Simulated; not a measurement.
## CaAu3 in space group Fm-3m: the states at the Fermi level

Input

```yaml
crystal:
  lattice:
    - [0.0, 3.43183174, 3.43183174]
    - [3.43183174, 0.0, 3.43183174]
    - [3.43183174, 3.43183174, 0.0]
  atoms:
    - { symbol: Ca, position: [0.0, 0.0, 0.0] }
    - { symbol: Au, position: [0.25, 0.25, 0.25] }
    - { symbol: Au, position: [0.75, 0.75, 0.75] }
    - { symbol: Au, position: [0.5, 0.5, 0.5] }
basis:
  ecutwfc: 420
kpoints:
  mp_grid: { grid: [10, 10, 10] }
hamiltonian:
  xc: lda
scf:
  occupations: { method: gaussian, width: 0.05 }
output:
  forces: true
  eigenvalues: true
  eigenstates:
    nscf_kmesh: { grid: [30, 30, 30] }
    top_band: c6
    de_dk: true
    localisation: true
  stress: true
checkpoint:
  write: ck
  compress: false
  write_wavefunctions: false
  write_every: 100000
```

Launched as:

```sh
dft run input.yaml --threads 1 --pin off --max-ram 3072MiB --backend cpu --events-out ev --progress --plain --runs-dir out
```

Level of theory: DFT LDA, scalar-relativistic, plane waves, PAW; levels and slopes on a dense k mesh at the converged density. No spin polarisation. The levels come from a k mesh of 30×30×30 points. Cell and positions as given, without relaxation (residual pressure −7 GPa). The cell comes from a database of computed structures, not from a measurement.

## 1. The sheets

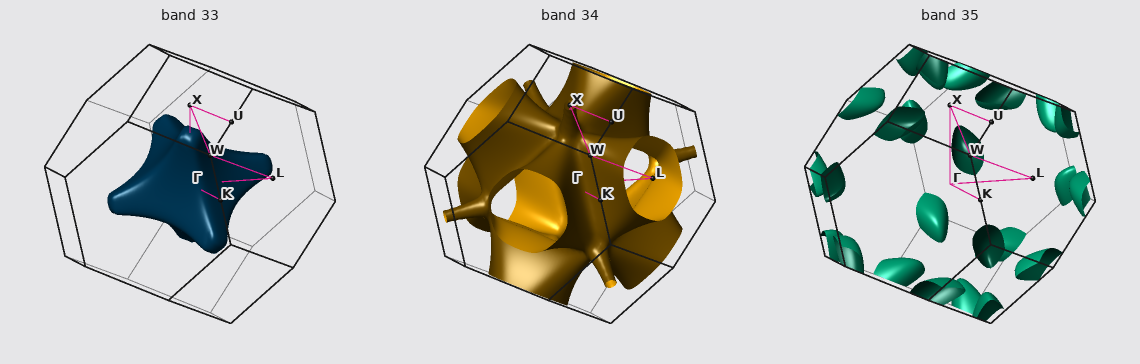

The figure shows the computed Fermi surface of this crystal. Each panel holds one band. The brighter face of a sheet looks towards empty states.

**What does each sheet look like, and where are the electron and hole pockets?**

Three bands cross the Fermi level; this is a three-dimensional metal.

Band 33: one hole pocket centred at Γ (8.1 % of the zone).
Band 34: a sheet that is open in all directions, neither an electron nor a hole pocket.
Band 35: six electron pockets centred at W (each 0.69 % of the zone).
A pocket cut by a face of the zone is counted once with the part on the opposite face.

**How large are the density of states and the plasma frequency?**

The density of states at the Fermi level is 1.2 states/eV per primitive cell. The intraband plasma frequency is 6.2 eV in all directions.

## 2. Quantum oscillations

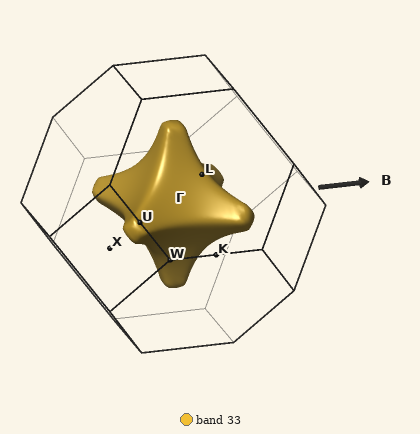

A band of this crystal with a closed pocket at the Fermi level (other bands may have more); the arrow B points along ⟨110⟩. One band is drawn. The brighter face of a sheet looks towards empty states. Conventional cell: a = 6.86 Å, b = 6.86 Å, c = 6.86 Å, α = 90.00°, β = 90.00°, γ = 90.00°.

**Estimate the largest cross-section normal to ⟨110⟩, and the quantum-oscillation frequency for a field along ⟨110⟩, of the pocket of band 33 at Γ.**

The hole pocket of band 33 at Γ: about 0.46 Å⁻², so F = ħA/2πe ≈ 4.9 kT; it holds 0.16 holes per cell.

## 3. Speeds

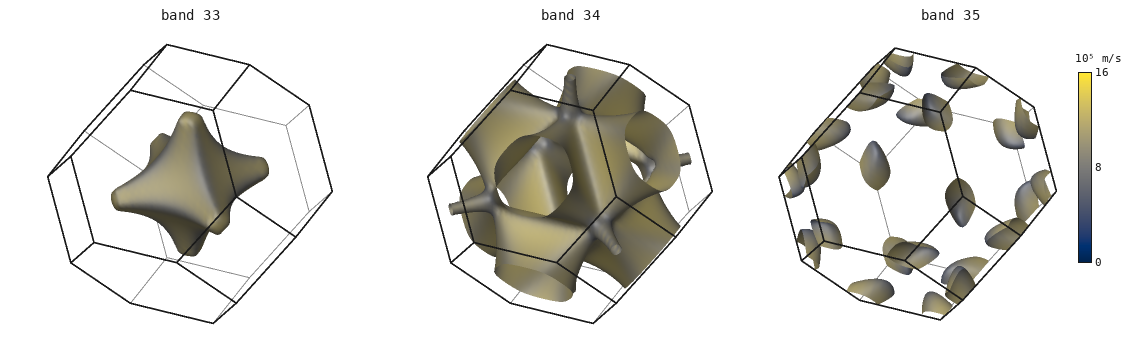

Fermi surface of this crystal, coloured by the Fermi speed.

**Give the range and mean of the Fermi speed for each band.**

Band 33: 8.0 to 11 × 10⁵ m/s over most of the sheet, 9.8 × 10⁵ m/s on average over states. Band 34: 8.2 to 12 × 10⁵ m/s over most of the sheet, 10 × 10⁵ m/s on average over states. Band 35: 5.9 to 11 × 10⁵ m/s over most of the sheet, 9.0 × 10⁵ m/s on average over states.

**Which of these bands adds most to the density of states at the Fermi level?**

Band 34, with 0.70 of 1.2 states/eV per cell.

## 4. Cuts and bands

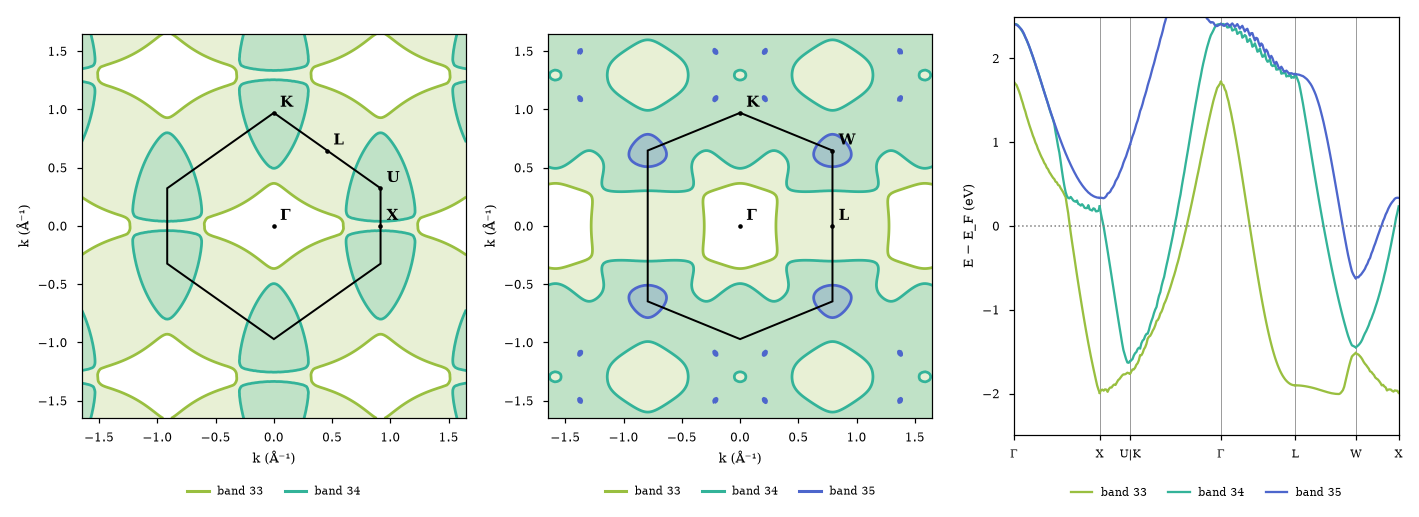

This crystal: cuts through the Fermi surface in the plane through Γ, X and L and the plane through Γ, L and W, filled states shaded, and the bands that cross the Fermi level.

**Give each band's level at the labelled points, in eV from the Fermi level.**

```
   band      Γ      X      L
band 33  +1.72  −1.99  −1.90
band 34  +2.41  +0.23  +1.81
band 35  +2.41  +0.34  +1.81
```

Negative values are filled states.

## 5. Weight on the atoms

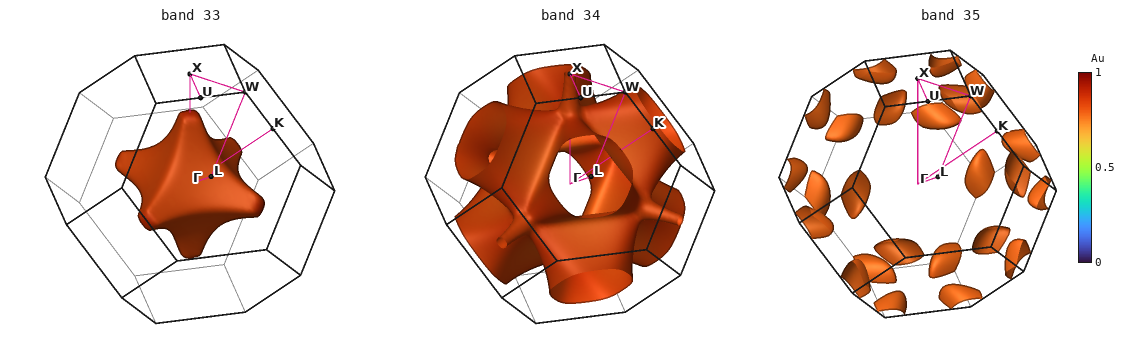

Fermi surface of this crystal, coloured by the weight of the states on Au (Voronoi cells).

**On which elements do the states at the Fermi level lie?**

Band 33: Au (82 %) and Ca (18 %). Band 34: Au (83 %) and Ca (17 %). Band 35: Au (78 %) and Ca (22 %).

Spin-orbit coupling is left out; with Au it can split, shift or remove sheets. Necks and pockets thinner than about two mesh steps aren't resolved, so separate pockets may in truth be joined.

The run (self-consistency and the dense mesh) took 2.1 min on 1 thread of Arm Neoverse V1, on a shared host, peak memory 1.2 GiB.
